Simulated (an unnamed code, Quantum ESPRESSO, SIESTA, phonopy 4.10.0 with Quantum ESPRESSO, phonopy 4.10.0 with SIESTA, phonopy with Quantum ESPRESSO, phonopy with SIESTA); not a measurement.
# NaCl (Fm-3m): what a setting does to phonons from forces

Wanted: convergence of finite-displacement phonons of NaCl (Fm-3m).

Program: Quantum ESPRESSO 7.5. Level of theory: DFT PBEsol, plane waves, GBRV ultrasoft pseudopotentials (first level). Results are calculated unless marked as measured.

The database entry behind the starting cell differs from later determinations by our own check (an axis about 0.4 % short against later determinations), so it need not match the best structure at ambient conditions.

## (1) Set-up

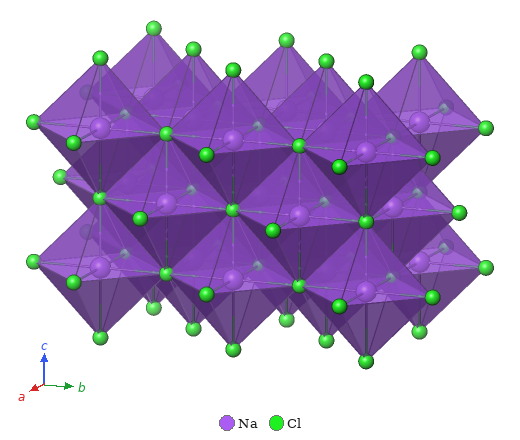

Start, viewed slightly off an axis; sodium purple, chlorine green. 1×2×1 cells are drawn. This picture shows the conventional cell, with its axes. Some periodic images of atoms are drawn too.

As a file:

```cif
data_structure
_symmetry_space_group_name_H-M 'Fm-3m'
_symmetry_Int_Tables_number 225
_cell_length_a 5.6200
_cell_length_b 5.6200
_cell_length_c 5.6200
_cell_angle_alpha 90.000
_cell_angle_beta 90.000
_cell_angle_gamma 90.000
_cell_volume 177.50
loop_
_atom_site_label
_atom_site_type_symbol
_atom_site_symmetry_multiplicity
_atom_site_Wyckoff_symbol
_atom_site_fract_x
_atom_site_fract_y
_atom_site_fract_z
_atom_site_occupancy
Na1 Na 4 a 0.00000 0.00000 0.00000 1
Cl1 Cl 4 b 0.00000 0.50000 0.00000 1
```

## (2) A first look

A cheap run with smearing and empty bands tells whether the crystal has a gap, which sets the smearing width and the k meshes later on.

This step: DFT PBEsol, scalar-relativistic, plane waves, PAW; PAW set soft_1 (unnamed code).

input.yaml reads:

```yaml
crystal:
  lattice:
    - [-2.81, 0.0, 2.81]
    - [0.0, 2.81, 2.81]
    - [-2.81, 2.81, 0.0]
  atoms:
    - { symbol: Na, position: [0.0, 0.0, 0.0] }
    - { symbol: Cl, position: [0.5, 0.5, 0.5] }
kpoints:
  mp_grid: { grid: [6, 6, 6] }
hamiltonian:
  xc: pbesol
  pseudopotentials: { kind: paw, paw: { folder: soft_1 }, xc_functional: pbe }
scf:
  occupations: { method: gaussian, width: 0.1 }
output:
  forces: true
  stress: true
  eigenvalues: true
```

Run with:

```bash
dft run input.yaml --threads 2 --pin off --max-ram 5120MiB --backend cpu --events-out ev --progress --plain --runs-dir out
```

Numbers of over 12 decimals in the logs are rounded to 6 here.

Log:

```text
Engine: dft, aarch64-unknown-linux-gnu
Pseudopotentials: kind: paw
Pseudopotential: Na, paw, valence charge 9, recommended cutoff 420 eV (normal), soft_1/Na.paw
Pseudopotential: Cl, paw, valence charge 7, recommended cutoff 420 eV (normal), soft_1/Cl.paw
Functional definition: PBEsol
  exchange = pbesol_x
  correlation = pbesol_c
Crystal: 2 atoms, lattice volume = 44.376 Å³
Basis set: ecut = 420 eV, 893 PW (Γ), exchange–correlation on 54×54×54 points (8 copies of the dense FFT grid, shifted against one another)
Bands: 12, of which v1, the nominal top of the filled ones, is band 8 counted from 1 (7 counted from 0)
Symmetry: 48 space group operations
Space group: Fm-3m (ITA 225), of the structure as read, at distance tolerance 3.5e-5 Å
k-points: 16 of 216
Non-local potential: Na, projectors of the file, l = 0: 3, l = 1: 2, l = 2: 1
Non-local potential: Cl, projectors of the file, l = 0: 2, l = 1: 2, l = 2: 1
[...]
E_ewald      = -939.485157
  E_core_change = 0.133126  (= ΣΔE_core)
  E_smearing   = -0.000000  (= −TS)
  E_closure    = -0.000000  (closes the sum)
  Σ components = -2540.287407   (vs F -2540.287407, Δ=0.00e0)
--- Forces (eV/Å), atoms counted from 1 ---
  atom   1  Na     0.00000000     0.00000000     0.00000000
  atom   2  Cl    -0.00000000    -0.00000000    -0.00000000
  max |Σ_I F_I| component: 7.69e-30 eV/Å
--- Stress (GPa, compression-positive) ---
       -0.243259      -0.000000       0.000000
        0.000000      -0.243259      -0.000000
       -0.000000       0.000000      -0.243259
  P = ⅓ Tr σ = -0.2433 GPa (-2.433 kbar)
--- Band table (eV; the first three rows and the last of 16) ---
  k-point 0: bands = [... 4 lower, -11.5959, 1.0691, 1.0691, 1.0691, 6.0455, 11.9759, 11.9759, 11.9759]
  k-point 1: bands = [... 4 lower, -11.5115, 0.4404, 0.9970, 0.9970, 6.8743, 11.1932, 12.2617, 12.2617]
  k-point 2: bands = [... 4 lower, -11.3350, -0.5237, 0.8598, 0.8598, 7.9652, 11.0297, 12.0894, 12.0894]
  k-point 15: bands = [... 4 lower, -11.1797, -0.4278, 0.1193, 0.3261, 9.3751, 9.7572, 11.4225, 13.0130]
[key lines of the parts left out:]
SCF converged after 7 iterations
Free energy (F): -2540.287407 eV
Fermi energy:    3.558380 eV
```

Run time: 0.53 s. Hardware: 2 threads of Arm Neoverse V1, shared host; peak memory 0.25 GiB; 0.93 s of CPU time.

Numbers from this step:

```yaml
pressure: -0.2433 GPa
gap_on_the_k_mesh: 4.976 eV
volume_per_atom: 22.19 Å³
```

A gap of 5.0 eV opens on this mesh, so the crystal is taken as an insulator; the start stands at -0.24 GPa.

## (3) The level's own cell, Quantum ESPRESSO PBEsol

A level has its own equilibrium cell, which is sought here; levels that aren't relaxed below take the first one's cell. Plane waves with GBRV ultrasoft potentials: the basis doesn't move with the atoms and converges with the cutoff.

This step: DFT PBEsol, plane waves, GBRV ultrasoft pseudopotentials (Quantum ESPRESSO 7.5).

relax.py reads:

```python
import os
import numpy as np
from ase.io import read, write
from ase.calculators.espresso import Espresso, EspressoProfile
from ase.constraints import FixSymmetry
from ase.optimize import BFGS
from ase.filters import FrechetCellFilter

def calculator(label):
    return Espresso(profile=EspressoProfile(command='mpirun -n 2 pw.x -nk 2', pseudo_dir=os.path.abspath('pseudo')), directory=label,
                    pseudopotentials={'Na': 'Na.upf', 'Cl': 'Cl.upf'}, kpts=(6, 6, 6),
                    input_data=dict(ecutwfc=61.0, ecutrho=366.0, occupations='smearing', smearing='gaussian', degauss=0.002, conv_thr=1e-10,
                                    mixing_beta=0.7, electron_maxstep=200, tprnfor=True, tstress=True))

atoms = read('POSCAR')
atoms.set_constraint(FixSymmetry(atoms, symprec=1e-3))
atoms.calc = calculator('relax')
opt = BFGS(FrechetCellFilter(atoms), trajectory='relax.traj')
if not opt.run(fmax=0.002, steps=80):
    raise RuntimeError('relaxation not converged')
print('cell', atoms.cell.cellpar().round(4), 'volume per atom', round(atoms.get_volume() / len(atoms), 4))
```

POSCAR reads:

```
Na Cl
 1.0000000000000000
    -2.8100000000000001    0.0000000000000000    2.8100000000000001
     0.0000000000000000    2.8100000000000001    2.8100000000000001
    -2.8100000000000001    2.8100000000000001    0.0000000000000000
 Na  Cl 
   1   1
Direct
 -0.0000000000000000  0.0000000000000000 -0.0000000000000000
  0.5000000000000000  0.5000000000000000  0.5000000000000000
```

Run with:

```bash
python relax.py
```

Log:

```text
[clock times left out]
Step          Energy          fmax
BFGS:    0    -1750.140044        0.018844
BFGS:    1    -1750.140059        0.017431
BFGS:    2    -1750.140128        0.000243
cell [ 3.9668  3.9668  3.9668 60.     60.     60.    ] volume per atom 22.0688
```

Relaxation path:

| step | energy less that of the first step (eV) | volume (Å³) |
| --- | --- | --- |
| 1 | 0.0000 | 44.38 |
| 2 | 0.0000 | 44.36 |
| 3 | -0.0001 | 44.14 |

```csv
"conventional cell, symmetrised",before,after,change
a (Å),5.620,5.610,-0.2 %
b (Å),5.620,5.610,-0.2 %
c (Å),5.620,5.610,-0.2 %
volume (Å³/atom),22.19,22.07,-0.5 %
```

The relaxed structure:

```
Na Cl
1.0
    -2.80496    0.00000    2.80496
     0.00000    2.80496    2.80496
    -2.80496    2.80496    0.00000
Na Cl
1 1
Direct
  0.00000 0.00000 0.00000
  0.50000 0.50000 0.50000
```

Worked out from the results:

```
volume per atom : 22.07 Å³
```

The cutoff is raised for this step, since the stress converges more slowly than the forces and a low one would shrink the cell.

## (4) Forces on displaced atoms, Quantum ESPRESSO PBEsol (own cell)

At the zone centre all cells move alike, so single atoms of the unit cell are moved, by 0.02 Å along the few directions that symmetry leaves unlike. A plane-wave run of another program serves as the yardstick of the series.

forces.py reads:

```python
import os
import numpy as np
from ase.io import read, write
from ase.calculators.espresso import Espresso, EspressoProfile
from glob import glob

def calculator(label):
    return Espresso(profile=EspressoProfile(command='mpirun -n 2 pw.x -nk 2', pseudo_dir=os.path.abspath('pseudo')), directory=label,
                    pseudopotentials={'Na': 'Na.upf', 'Cl': 'Cl.upf'}, kpts=(6, 6, 6),
                    input_data=dict(ecutwfc=45.0, ecutrho=270.0, occupations='smearing', smearing='gaussian', degauss=0.002, conv_thr=1e-10,
                                    mixing_beta=0.7, electron_maxstep=200, tprnfor=True, tstress=False))

forces = []
for name in sorted(glob('POSCAR-*')):
    atoms = read(name, format='vasp')
    atoms.calc = calculator(name.replace('POSCAR', 'disp'))
    forces.append(atoms.get_forces())
    print(name, 'energy', round(atoms.get_potential_energy(), 6), 'eV  largest force', round(float(abs(forces[-1]).max()), 5), 'eV/A', flush=True)
np.save('forces.npy', np.array(forces))
```

POSCAR reads:

```
Na Cl
 1.0000000000000000
    -2.8049593000000015    0.0000000000000000    2.8049593000000019
     0.0000000000000000    2.8049593000000019    2.8049593000000015
    -2.8049593000000015    2.8049593000000019    0.0000000000000000
 Na  Cl 
   1   1
Direct
  0.0000000000000000  0.0000000000000000 -0.0000000000000000
  0.5000000000000001  0.5000000000000000  0.5000000000000000
```

displace.py reads:

```python
import phonopy
from phonopy.interface.calculator import read_crystal_structure, write_supercells_with_displacements

cell, info = read_crystal_structure('POSCAR', interface_mode='vasp')
ph = phonopy.Phonopy(cell, supercell_matrix=[1, 1, 1], primitive_matrix='P')
ph.generate_displacements(distance=0.02)
write_supercells_with_displacements('vasp', ph.supercell, ph.supercells_with_displacements)
ph.save('phonopy_disp.yaml')
print(len(ph.supercells_with_displacements), 'displaced supercells of', len(ph.supercell), 'atoms')
```

Run with:

```bash
python displace.py
python forces.py
```

Log:

```text
POSCAR-001 energy -1750.1366 eV  largest force 0.0202 eV/A
POSCAR-002 energy -1750.136599 eV  largest force 0.0202 eV/A
```

Hardware: 2 MPI ranks.

The largest force component is 0.020 eV/Å. The forces are taken at 45 Ry, well under the cutoff of the relaxation, so they carry a larger basis error.

## (5) Force constants by phonopy, Quantum ESPRESSO PBEsol (own cell)

Forces over shifts give the constants, symmetry fills in the rest, and the drift of the forces is removed so that the acoustic modes vanish at Γ.

phonons.py reads:

```python
import numpy as np
import phonopy

ph = phonopy.load('phonopy_disp.yaml', produce_fc=False, is_nac=False)
f = np.load('forces.npy')
ph.forces = f - f.mean(axis=1, keepdims=True)
ph.produce_force_constants()
ph.symmetrize_force_constants()
ph.run_qpoints([[0, 0, 0]])
print('THz', np.round(ph.qpoints.frequencies[0], 3))
ph.set_irreps([0, 0, 0], degeneracy_tolerance=0.05)
ph.show_irreps()
```

Run with:

```bash
python phonons.py
```

Log:

```text
THz [-0.     0.     0.     5.003  5.003  5.003]

-------------------------------
  Irreducible representations
-------------------------------
q-point: [0. 0. 0.]
Point group: m-3m
Point group at q-point: m-3m

Original rotation matrices:

     1         2         3         4         5         6
 --------  --------  --------  --------  --------  --------
  1  0  0  -1  0  0   1  1  1  -1 -1 -1   0  1  0   0 -1  0
  0  1  0   0 -1  0   0  0 -1   0  0  1   1  0  0  -1  0  0
  0  0  1   0  0 -1  -1  0  0   1  0  0  -1 -1 -1   1  1  1

     7         8         9        10        11        12
 --------  --------  --------  --------  --------  --------
  0  0 -1   0  0  1   0  0  1   0  0 -1  -1  0  0   1  0  0
  1  1  1  -1 -1 -1  -1 -1 -1   1  1  1   0 -1  0   0  1  0
  0 -1  0   0  1  0   1  0  0  -1  0  0   1  1  1  -1 -1 -1

    13        14        15        16        17        18
 --------  --------  --------  --------  --------  --------
 -1 -1 -1   1  1  1   0 -1  0   0  1  0   0  0  1   0  0 -1
  0  0  1   0  0 -1  -1  0  0   1  0  0   0  1  0   0 -1  0
  0  1  0   0 -1  0   0  0 -1   0  0  1  -1 -1 -1   1  1  1

    19        20        21        22        23        24
 --------  --------  --------  --------  --------  --------
 -1  0  0   1  0  0  -1 -1 -1   1  1  1   0 -1  0   0  1  0
  0  0 -1   0  0  1   1  0  0  -1  0  0   1  1  1  -1 -1 -1
  0 -1  0   0  1  0   0  0  1   0  0 -1  -1  0  0   1  0  0

    25        26        27        28        29        30
 --------  --------  --------  --------  --------  --------
  1  0  0  -1  0  0   1  1  1  -1 -1 -1   0  1  0   0 -1  0
 -1 -1 -1   1  1  1   0 -1  0   0  1  0   0  0  1   0  0 -1
  0  1  0   0 -1  0   0  0 -1   0  0  1   1  0  0  -1  0  0

    31        32        33        34        35        36
 --------  --------  --------  --------  --------  --------
  0  0 -1   0  0  1  -1 -1 -1   1  1  1   0 -1  0   0  1  0
[...]
37        38        39        40        41        42
 --------  --------  --------  --------  --------  --------
[...]
43        44        45        46        47        48
 --------  --------  --------  --------  --------  --------
[...]
Transformation matrix:

-0.500  0.000 -0.500
 0.000  0.500  0.500
 0.500  0.500  0.000

Rotation matrices after transformation matrix:

     E         i        C4        S4       C4^2       sgh
 --------  --------  --------  --------  --------  --------
[...]
C4        S4       C4^2       sgh       C2        sgd
 --------  --------  --------  --------  --------  --------
[...]
C4^2       sgh       C2        sgd       C3        S6
 --------  --------  --------  --------  --------  --------
[...]
C2        sgd       C3        S6        C4        S4
 --------  --------  --------  --------  --------  --------
[...]
C3        S6        C2        sgd       C3        S6
 --------  --------  --------  --------  --------  --------
[...]
C4        S4        C3        S6        C4        S4
 --------  --------  --------  --------  --------  --------
[...]
0  1  0   0 -1  0   0  0  1   0  0 -1   0  0  1   0  0 -1
  1  0  0  -1  0  0   1  0  0  -1  0  0   0 -1  0   0  1  0

    C3        S6        C2        sgd       C3        S6
 --------  --------  --------  --------  --------  --------
  0 -1  0   0  1  0  -1  0  0   1  0  0   0 -1  0   0  1  0
  0  0  1   0  0 -1   0  0  1   0  0 -1   0  0 -1   0  0  1
 -1  0  0   1  0  0   0  1  0   0 -1  0   1  0  0  -1  0  0

    C2        sgd       C3        S6        C4        S4
 --------  --------  --------  --------  --------  --------
 -1  0  0   1  0  0   0  1  0   0 -1  0   1  0  0  -1  0  0
  0  0 -1   0  0  1   0  0 -1   0  0  1   0  0 -1   0  0  1
  0 -1  0   0  1  0  -1  0  0   1  0  0   0  1  0   0 -1  0

Character table:

  1 (  -0.000): T1u
    ( 3,   0.0) ( 3, 180.0) ( 1,   0.0) ( 1, 180.0) ( 1, 180.0) ( 1,   0.0)
    ( 1,   0.0) ( 1, 180.0) ( 1, 180.0) ( 1,   0.0) ( 1, 180.0) ( 1,   0.0)
    ( 1, 180.0) ( 1,   0.0) ( 1, 180.0) ( 1,   0.0) ( 0,   0.0) ( 0,   0.0)
    ( 1, 180.0) ( 1,   0.0) ( 0,   0.0) ( 0,   0.0) ( 1,   0.0) ( 1, 180.0)
    ( 0,   0.0) ( 0,   0.0) ( 1, 180.0) ( 1,   0.0) ( 0,   0.0) ( 0,   0.0)
    ( 1,   0.0) ( 1, 180.0) ( 0,   0.0) ( 0,   0.0) ( 1,   0.0) ( 1, 180.0)
    ( 0,   0.0) ( 0,   0.0) ( 1, 180.0) ( 1,   0.0) ( 0,   0.0) ( 0,   0.0)
    ( 1, 180.0) ( 1,   0.0) ( 0,   0.0) ( 0,   0.0) ( 1,   0.0) ( 1, 180.0)

  4 (   5.003): T1u
    ( 3,   0.0) ( 3, 180.0) ( 1,   0.0) ( 1, 180.0) ( 1, 180.0) ( 1,   0.0)
    ( 1,   0.0) ( 1, 180.0) ( 1, 180.0) ( 1,   0.0) ( 1, 180.0) ( 1,   0.0)
    ( 1, 180.0) ( 1,   0.0) ( 1, 180.0) ( 1,   0.0) ( 0,   0.0) ( 0,   0.0)
    ( 1, 180.0) ( 1,   0.0) ( 0,   0.0) ( 0,   0.0) ( 1,   0.0) ( 1, 180.0)
    ( 0,   0.0) ( 0,   0.0) ( 1, 180.0) ( 1,   0.0) ( 0,   0.0) ( 0,   0.0)
    ( 1,   0.0) ( 1, 180.0) ( 0,   0.0) ( 0,   0.0) ( 1,   0.0) ( 1, 180.0)
    ( 0,   0.0) ( 0,   0.0) ( 1, 180.0) ( 1,   0.0) ( 0,   0.0) ( 0,   0.0)
    ( 1, 180.0) ( 1,   0.0) ( 0,   0.0) ( 0,   0.0) ( 1,   0.0) ( 1, 180.0)
```

Numbers from this step:

| Quantity | Value |
| --- | --- |
| highest optical zone-centre mode (no LO-TO term) | 166.9 cm⁻¹ |
| lowest optical zone-centre mode | 166.9 cm⁻¹ |

No LO-TO term; unit eigenvectors of the mass-weighted matrix. The modes at Γ (shares of kinetic energy by element, %):

```
mode  frequency (cm⁻¹)  symmetry  Na %  Cl %
   1               0.0       T1u    39    61
   2               0.0       T1u    39    61
   3               0.0       T1u    39    61
   4             166.9       T1u    61    39
   5             166.9       T1u    61    39
   6             166.9       T1u    61    39
```

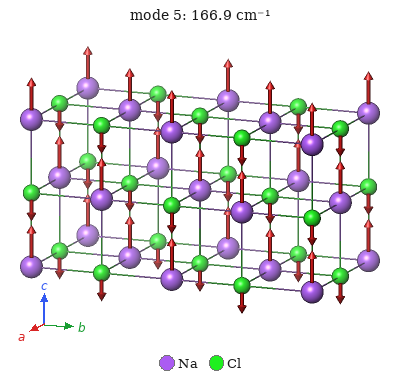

Displacement patterns of mode 5 at Γ; arrows are exaggerated. 1×2×1 conventional cells are drawn. Some periodic images of atoms are drawn too.

The lowest optical mode at Γ lies at 167 cm⁻¹.

## (6) Displaced cells, energy shift 0.001 Ry

The energy shift sets how far the orbitals reach: a small one means longer, softer and dearer orbitals. Strictly confined atomic orbitals (SZ) keep the basis small; forces then carry an error of the basis and a ripple from the real-space grid.

This step: DFT PBEsol, numerical atomic orbitals (SZ), PseudoDojo norm-conserving pseudopotentials converted to PSML (SIESTA 5.4.2).

forces.py reads:

```python
import os
import numpy as np
from ase.io import read, write
from ase.units import Rydberg
from ase.calculators.siesta import Siesta
from ase.calculators.siesta.parameters import Species
from glob import glob

def calculator(label):
    return Siesta(label='siesta', directory=label, command='mpirun -n 2 siesta < PREFIX.fdf > PREFIX.out', xc='PBEsol', basis_set='SZ',
                  energy_shift=0.001 * Rydberg, mesh_cutoff=800 * Rydberg, spin='non-polarized', pseudo_path=os.path.abspath('pseudo'), symlink_pseudos=True,
                  species=[Species(symbol=e, basis_set='SZ', pseudopotential=e + '.psml') for e in ['Na', 'Cl']],
                  fdf_arguments={'kgrid.MonkhorstPack': ['6 0 0 0.0', '0 6 0 0.0', '0 0 6 0.0'], 'SCF.DM.Tolerance': 1e-6, 'MaxSCFIterations': 200, 'SCF.MustConverge': True,
                                 'ElectronicTemperature': '0.01 eV', 'SCF.Mixer.Weight': 0.2, 'SCF.Mixer.History': 8, 'Diag.ParallelOverK': True,
                                 'Grid.CellSampling': ['0.5 0.5 0.0', '0.5 0.0 0.5', '0.0 0.5 0.5']})

forces = []
for name in sorted(glob('POSCAR-*')):
    atoms = read(name, format='vasp')
    atoms.calc = calculator(name.replace('POSCAR', 'disp'))
    forces.append(atoms.get_forces())
    print(name, 'energy', round(atoms.get_potential_energy(), 6), 'eV  largest force', round(float(abs(forces[-1]).max()), 5), 'eV/A', flush=True)
np.save('forces.npy', np.array(forces))
```

POSCAR is that of step 4.

displace.py is that of step 4.

Run with:

```bash
python displace.py
python forces.py
```

Log:

```text
POSCAR-001 energy -1689.540009 eV  largest force 0.02302 eV/A
POSCAR-002 energy -1689.540033 eV  largest force 0.02187 eV/A
```

The largest force components lie between 0.022 and 0.023 eV/Å.

## (7) Force constants by phonopy, energy shift 0.001 Ry

phonons.py is that of step 5.

Run with:

```bash
python phonons.py
```

Log:

```text
THz [0.    0.    0.    5.239 5.239 5.239]

-------------------------------
  Irreducible representations
-------------------------------
q-point: [0. 0. 0.]
Point group: m-3m
Point group at q-point: m-3m

Original rotation matrices:

     1         2         3         4         5         6
 --------  --------  --------  --------  --------  --------
  1  0  0  -1  0  0   1  1  1  -1 -1 -1   0  1  0   0 -1  0
  0  1  0   0 -1  0   0  0 -1   0  0  1   1  0  0  -1  0  0
  0  0  1   0  0 -1  -1  0  0   1  0  0  -1 -1 -1   1  1  1

     7         8         9        10        11        12
 --------  --------  --------  --------  --------  --------
[...]
13        14        15        16        17        18
 --------  --------  --------  --------  --------  --------
[...]
37        38        39        40        41        42
[...]
43        44        45        46        47        48
[...]
Transformation matrix:

-0.500  0.000 -0.500
 0.000  0.500  0.500
 0.500  0.500  0.000

Rotation matrices after transformation matrix:

[...]
C4        S4       C4^2       sgh       C2        sgd
[...]
C4^2       sgh       C2        sgd       C3        S6
[...]
C2        sgd       C3        S6        C4        S4
[...]
C3        S6        C2        sgd       C3        S6
[...]
C4        S4        C3        S6        C4        S4
[...]
C3        S6        C2        sgd       C3        S6
 --------  --------  --------  --------  --------  --------
[...]
C2        sgd       C3        S6        C4        S4
 --------  --------  --------  --------  --------  --------
[...]
0  0 -1   0  0  1   0  0 -1   0  0  1   0  0 -1   0  0  1
  0 -1  0   0  1  0  -1  0  0   1  0  0   0  1  0   0 -1  0

Character table:

  1 (  -0.000): T1u
    ( 3,   0.0) ( 3, 180.0) ( 1,   0.0) ( 1, 180.0) ( 1, 180.0) ( 1,   0.0)
    ( 1,   0.0) ( 1, 180.0) ( 1, 180.0) ( 1,   0.0) ( 1, 180.0) ( 1,   0.0)
    ( 1, 180.0) ( 1,   0.0) ( 1, 180.0) ( 1,   0.0) ( 0,   0.0) ( 0,   0.0)
[...]
4 (   5.239): T1u
[...]
( 0,   0.0) ( 0,   0.0) ( 1, 180.0) ( 1,   0.0) ( 0,   0.0) ( 0,   0.0)
    ( 1, 180.0) ( 1,   0.0) ( 0,   0.0) ( 0,   0.0) ( 1,   0.0) ( 1, 180.0)
```

The highest optical mode goes from 167 cm⁻¹ in the first run to 175 cm⁻¹ in the same cell.

## (8) The two compared: Quantum ESPRESSO PBEsol GBRV ultrasoft 45 (own cell) and SIESTA PBEsol SZ, shift 0.001 Ry

Both runs label their modes, so like is set beside like.

Numbers from this step:

| Quantity | Value |
| --- | --- |
| root-mean-square difference | 7.89 cm⁻¹ |
| largest difference | 7.89 cm⁻¹ |

Optical modes, paired by symmetry label. Frequencies side by side, by row:

```csv
q (reciprocal lattice),mode,Quantum ESPRESSO PBEsol GBRV ultrasoft 45 (own cell) (cm⁻¹),"SIESTA PBEsol SZ, shift 0.001 Ry (cm⁻¹)"
0 0 0,4,166.9,174.8
0 0 0,5,166.9,174.8
0 0 0,6,166.9,174.8
```

The largest difference on the solved modes is 7.9 cm⁻¹, 4.7 % of the first level's highest frequency, on a mode that goes from 167 to 175 cm⁻¹.

(Part 1 of 2 ends here.)

[Host names and launcher messages were left out of these logs when they were recorded.]

[Logs are printed without paths, hosts, clocks, repeated set-up lines and the standing remarks that a program may print on its own settings, such as how far it seeks lower states.]

[Hosts, paths, dates, database ids (printed as entryN), source tags and the programs' standing remarks are cut or masked in the printed files.]
